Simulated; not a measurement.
## Single-point calculation, with input and output: Ge

- system: Ge (Cmmm, 1 atom in the cell)
- method: DFT, PBE, plane waves, PAW, no spin polarisation

The structure derives from a Materials Project entry. Some settings of this run were made unusual or wrong on purpose. Figures and captions count atoms from 1; the log counts them from 0 in places.

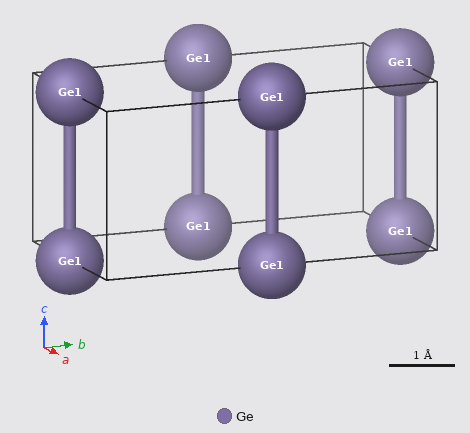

**Figure 1.** The structure (ball-and-stick view of the cell 2 times as large as that of the calculation, set on its symmetry axes, seen slightly off an axis; atoms are numbered from 1 in the order of the input).

### The input
```yaml
crystal:
  lattice:
    - [1.501935175, -2.7955547, 0.0]
    - [1.501935175, 2.7955547, 0.0]
    - [0.0, 0.0, 2.698231]
  atoms:
    - { symbol: Ge, position: [0.5, 0.5, 0.0] }
basis:
  ecutwfc: 420
kpoints:
  mp_grid: { grid: [20, 20, 18] }
hamiltonian:
  xc: pbe
scf:
  occupations: { method: methfessel_paxton, width: 5.0 }
  max_iter: 50
output:
  forces: true
  eigenvalues: true
  stress: true
```

Machine: 1 thread of Intel Xeon @ 2.70GHz, 189 GiB of memory available, shared host.

Launched with:
```bash
dft run input.yaml --threads 1 --pin off --max-ram 2560MiB --backend cpu --events-out ev --progress --plain --runs-dir out
```

### The program's output
```
band count auto-derived: 18 (N_el = 14.0; filled up to band 7; 11 by the electrons, moments and atoms)
Engine: dft, x86_64-unknown-linux-gnu
Pseudopotentials: kind: paw
Pseudopotential: Ge, paw, valence charge 14, recommended cutoff 420 eV (normal), Ge.paw
Functional definition: PBE
  parameter kappa = 0.804
  parameter beta = 0.06672455060314922
  exchange = pbe_x(kappa = kappa, mu = beta*pi^2/3)
  correlation = pbe_c(beta = beta)
Crystal: 1 atoms, lattice volume = 22.658 Å³
Basis set: ecut = 420 eV, 437 PW (Γ), exchange–correlation on 48×48×40 points (8 copies of the dense FFT grid, shifted against one another)
Bands: 18, of which v1, the nominal top of the filled ones, is band 7 counted from 1 (6 counted from 0)
Symmetry: 8 space group operations
Space group: Cmmm (ITA 65), of the structure as read, at distance tolerance 2.8e-5 Å
k-points: 1110 of 7200
Non-local potential: Ge, projectors of the file, l = 0: 2, l = 1: 2, l = 2: 3, l = 3: 1
PAW form: soft (Blöchl's): semilocal exchange-correlation on the pseudo side does not see the compensation charge
PAW one-centre angular grid: Ge, 590 points (default); XC on 64 Gauss nodes
Initial density: superposition of atomic densities (neutral atoms: chi_scale 0, normalization atom), corrected by the library's trained network
Initial wavefunctions: pseudopotential atomic-orbital guess
Functional: x = pbe(κ = 0.804, μ = 0.2195149727645171), c = pbe(β = 0.06672455060314922)
SCF iter   1: F=—  HF=-4294.755223 eV  |F-HF|=—  |Δ(HF+E_count)|=         —  Δρ=4.67e-3  dr2=4.18e-3  ethr=1.77e-3  ⟨swp⟩=4.0  Hψ=90575  notcnv=0
preconditioner: auto → none  [metal: Δε(μ)=0.009 eV  Ē_g=35.673 eV  σ=5.000 eV  W_gap=0.00  n_scr=8 (ndim 8)  ℏωp=29.2 eV  f_vac=0.000  D(μ)=0.52/eV (n_scr^D=0)  sad-step TF]
SCF iter   2: F=—  HF=-4294.754455 eV  |F-HF|=—  |Δ(HF+E_count)|=   7.67e-4  S|Δr|=    0.00e0  Δρ=3.00e-3  dr2=1.55e-3  ethr=2.99e-5  ⟨swp⟩=1.0  Hψ=28860  notcnv=0
SCF iter   3: F=—  HF=-4294.754255 eV  |F-HF|=—  |Δ(HF+E_count)|=   2.00e-4  S|Δr|=    0.00e0  Δρ=7.06e-4  dr2=1.27e-4  ethr=1.11e-5  ⟨swp⟩=2.7  Hψ=27037  notcnv=0
SCF iter   4: F=—  HF=-4294.754149 eV  |F-HF|=—  |Δ(HF+E_count)|=   1.07e-4  S|Δr|=    0.00e0  Δρ=1.43e-4  dr2=4.16e-6  ethr=9.09e-7  ⟨swp⟩=2.0  Hψ=27894  notcnv=0
SCF iter   5: F=—  HF=-4294.754146 eV  |F-HF|=—  |Δ(HF+E_count)|=   2.47e-6  S|Δr|=    0.00e0  Δρ=2.59e-5  dr2=1.47e-7  ethr=2.97e-8  ⟨swp⟩=2.0  Hψ=28661  notcnv=0
SCF iter   6: F=-4294.754146 eV  HF=-4294.754146 eV  |F-HF|=3.48e-10  |Δ(HF+E_count)|=   1.26e-7  S|Δr|=    0.00e0  Δρ=1.93e-6  dr2=3.54e-10  ethr=7.14e-10  ⟨swp⟩=5.0  Hψ=75780  notcnv=0
SCF 1 converged in 6 iterations: F = -4294.754146 eV  dr2 = 3.54e-10
  greatest PAW one-centre occupation: 0.998 electrons in one spin orbital (limit 2), on the Ge atom at site 0 (counted from 0), in its partial waves of l = 2
```

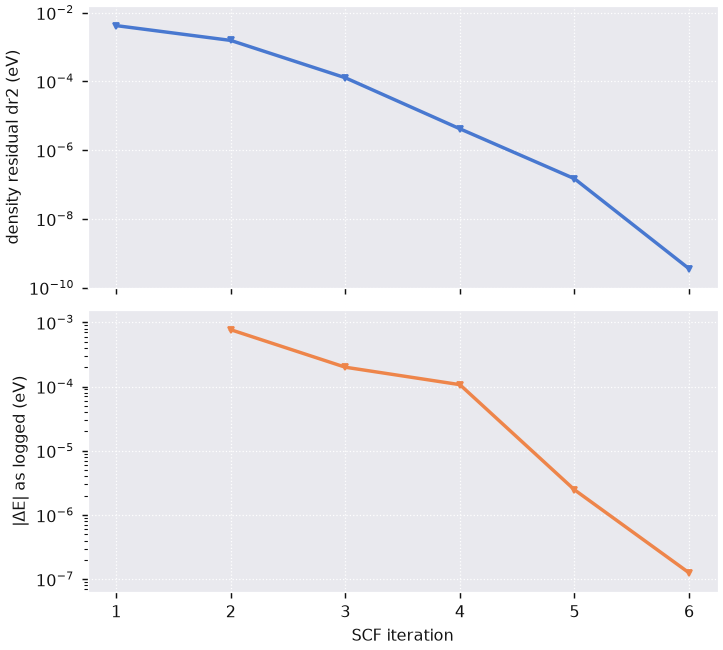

**Figure 2.** Convergence of the self-consistent field: density residual dr2 and size of the energy change against the SCF iteration. The residual falls at every step.

```
SCF converged after 6 iterations
Stability not checked: this state was not tested for a lower state beside it, because cold or Methfessel-Paxton smearing, or corrected tetrahedra, fill the levels in a way that the test cannot read (fill_not_monotonic; see scf.lower_state_search)
Free energy (F): -4294.754146 eV
Harris-Foulkes:  -4294.754146 eV  (|F-HF|=3.48e-10)
Internal energy: -4294.417878 eV  (E = F + TS)
E sigma→0 (E₀):  -4294.670079 eV
Entropy (-TS):   -0.336269 eV (-336.269 meV/atom)
Fermi energy:    8.518238 eV
--- Per-component energies (eV) ---
  E_band       = -146.237574
  E_kinetic    = 109.171671
  E_local      = -2306.957278  (includes V_loc(G=0)·N_el)
  E_nonlocal   = 414.728391
  E_hartree    = 1002.976684
  E_xc         = -74.857108
  E_vxc        = -63.487529  (∫ρ·V_xc dr)
  E_paw        = -2015.888778  (= ΣΔE_a)
  E_vpaw       = -305.645852  (= ΣTr[D̂ρ^β])
  E_aug_tail   = 0.000354  (compensation charges beyond the density's cutoff)
  E_ewald      = -1423.591814
  E_smearing   = -0.336269  (= −TS)
  E_closure    = -0.000000  (closes the sum)
  Σ components = -4294.754146   (vs F -4294.754146, Δ=0.00e0)
--- Forces (eV/Å), atoms counted from 1 ---
  atom   1  Ge     0.00000000     0.00000000    -0.00000000
  max |Σ_I F_I| component: 9.22e-30 eV/Å
--- Stress (GPa, compression-positive) ---
       -3.375468      -0.000000       0.000000
       -0.000000      -3.230626      -0.000000
        0.000000      -0.000000       1.141029
  P = ⅓ Tr σ = -1.8217 GPa (-18.217 kbar)
--- Band table (eV; the first three rows and the last of 1110) ---
  k-point 0: bands = ["-16.1823", "-16.0917", "-16.0649", "-15.9958", "-15.9892", "-3.3688", "13.7129", "14.8705", "16.0177", "18.1982", "19.8245", "21.2617", "21.6234", "22.5712", "35.9485", "36.0505", "36.2060", "37.1231"]
  k-point 1: bands = ["-16.1761", "-16.0914", "-16.0646", "-15.9979", "-15.9913", "-3.3076", "13.7717", "14.9292", "15.0097", "18.5228", "20.1532", "21.6802", "21.8196", "22.6316", "33.9212", "35.1494", "35.5899", "37.7981"]
  k-point 2: bands = ["-16.1582", "-16.0904", "-16.0639", "-16.0042", "-15.9974", "-3.1242", "13.2487", "13.9462", "15.1035", "18.8392", "20.5355", "21.8502", "22.8125", "23.4760", "31.9649", "33.2033", "34.2469", "35.9755"]
  k-point 1109: bands = ["-16.0991", "-16.0895", "-16.0646", "-16.0138", "-15.9344", "3.7956", "6.1019", "7.0703", "12.0669", "15.3085", "20.5635", "21.7403", "22.0004", "35.9374", "36.2669", "36.7544", "39.6400", "40.0892"]
```

### What the run reported

| quantity | value |
| --- | --- |
| outcome | converged |
| space group (tolerance 0.01 Å) | Cmmm (65) |
| electrons treated | 14 |
| free energy | −4294.7541 eV |
| Fermi energy | 8.518 eV |
| gap on the k-point mesh | none (metallic) |
| pressure | −1.82 GPa |
| largest force (length of the vector) | under 0.001 eV/Å |
| wall time | 24 s |
| peak memory | 0.66 GiB |

### What went wrong

A setting was made wrong on purpose: a smearing of electronvolts (`scf.occupations`). So wide a smearing fills empty bands and washes out gaps and moments. The run converged all the same; its numbers are those of the faulty input and shouldn't be used.
